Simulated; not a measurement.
# Neighbours in ScPt₃, shell by shell

ScPt₃ (space group Pm3̄m, No. 221), a = 3.910 Å. This is the relaxed structure, by PBEsol with D3(BJ) dispersion.

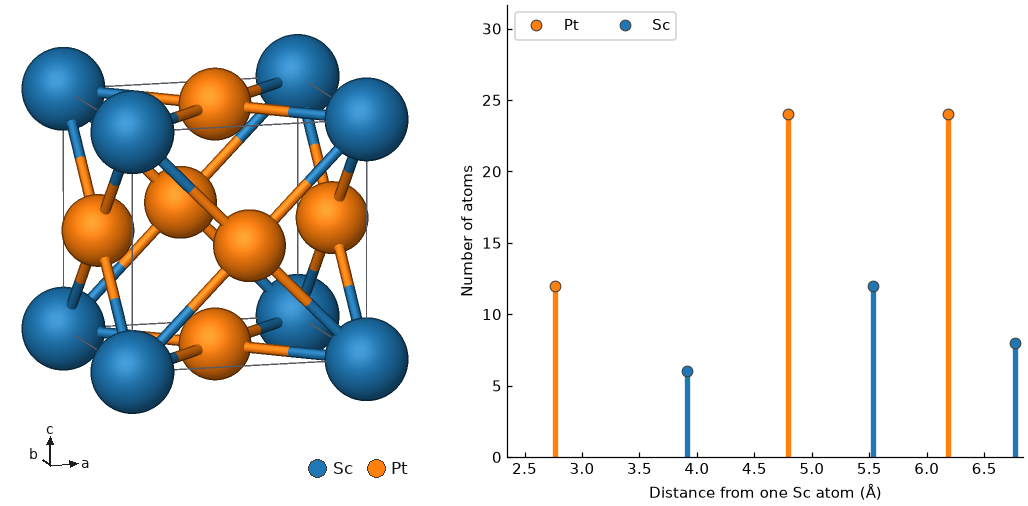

Counting outward from one Sc, the atoms come in shells: 12 Pt at 2.76 Å, 6 Sc at 3.91 Å, 24 Pt at 4.79 Å and 12 Sc at 5.53 Å. A pair distribution function has its peaks at these distances, each broadened by the atoms' motion. The nearest other Sc atoms lie 3.91 Å away, 1.41 times as far as the first shell.

| distance (Å) | element | atoms |
| --- | --- | --- |
| 2.765 | Pt | 12 |
| 3.910 | Sc | 6 |
| 4.788 | Pt | 24 |
| 5.529 | Sc | 12 |
| 6.182 | Pt | 24 |
| 6.772 | Sc | 8 |

Cost of the run (cell relaxation, PBEsol-D3(BJ), ScPt3, 4 atoms, k-mesh 8×8×8, cutoff 420 eV): 15 s of wall time on 4 threads of Arm Neoverse N1, shared host.
